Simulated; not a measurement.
# Ta on the Sn site in SnO₂: how the atoms around it move

Ta on the Sn site in SnO₂, a crystal with space group P4₂/mnm: charge state −1, in a supercell of 72 atoms whose total spin moment was set to 2 μB. The atoms were relaxed with r²SCAN.

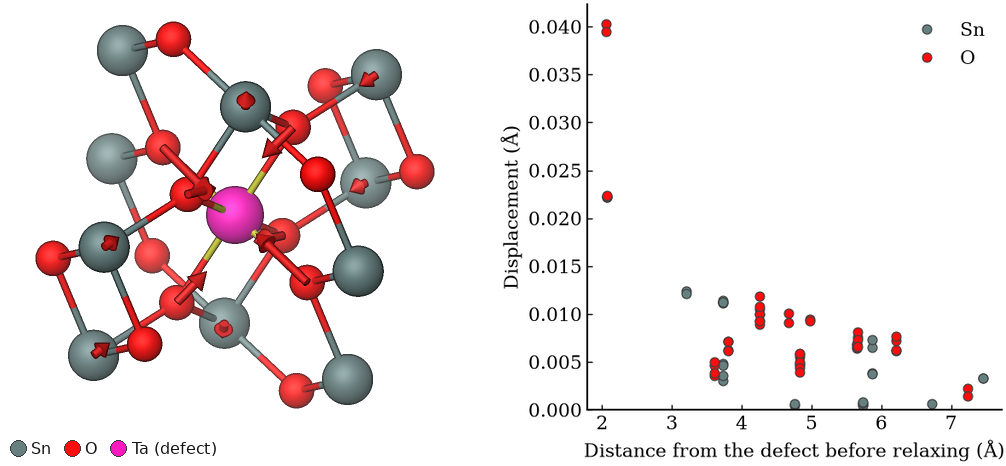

Left: the surroundings of the defect before relaxing, with arrows 37 times as long as the displacements. Right: how far each other atom moves.

The nearest neighbours of the Ta atom are six O. Their distance from it shrinks from 2.06 to 2.04 Å on average. The largest displacement of another atom is 0.04 Å; beyond 4.8 Å, half the shortest distance between a defect and its periodic image, no atom moves by more than 0.01 Å.

Run time: 4.5 min on 4 threads of Arm Neoverse V2, shared host (relaxation of atoms, r2SCAN, spin-polarised, TaSn23O48, 72 atoms, charge -1, k-mesh 1×1×1, cutoff 500 eV).
